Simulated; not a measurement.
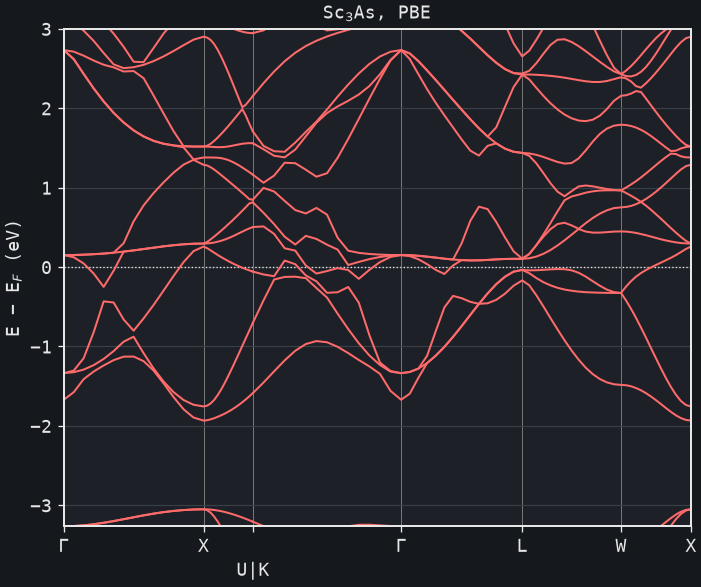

Band structure. Energies are counted from the Fermi level.

Q: Which Bravais lattice do the labels of the path belong to?

A: A face-centred cubic lattice: the path Γ–X–U|K–Γ–L–W–X runs through the special points of its Brillouin zone.

System: Sc₃As, space group Fm-3m, 4 atoms in the cell.

```yaml
crystal:
  lattice:
    - [0.00000, 3.43277, 3.43277]
    - [3.43277, 0.00000, 3.43277]
    - [3.43277, 3.43277, 0.00000]
  atoms:
    - { symbol: Sc, position: [0.50000, 0.50000, 0.50000] }
    - { symbol: Sc, position: [0.25000, 0.25000, 0.25000] }
    - { symbol: Sc, position: [0.75000, 0.75000, 0.75000] }
    - { symbol: As, position: [0.00000, 0.00000, 0.00000] }
```

DFT PBE, scalar-relativistic, plane waves, PAW, no spin polarisation, 12×12×12 k mesh, 420 eV cutoff, Gaussian smearing of 0.1 eV.

Q: Does this material conduct, going by its bands?

A: A metal: bands cross the Fermi level along this path.

Q: By band count a gap could open at this filling. What closes it?

A: The last band that the electron count would fill rises to 0.26 eV above the Fermi level at X, leaving holes there, and the next band dips to 0.25 eV below it between Γ and X, holding electrons: an overlap of 0.51 eV.

Q: Which levels at Γ lie nearest to the Fermi level?

A: At Γ the nearest levels lie 1.34 eV below and 0.15 eV above the Fermi level.

The structure is an invented one, so it need not be a known or stable phase.

Timing: the PBE single point behind this (4 atoms in its input) took 25 s of wall time on one thread of Intel Xeon 6975P-C (Granite Rapids), with a peak memory of 0.52 GiB. Launch command: `dft run input.yaml --threads 1 --pin off --max-ram 2560MiB --backend cpu --events-out ev --progress --plain --runs-dir out`. The host was shared, and the program was a development build.
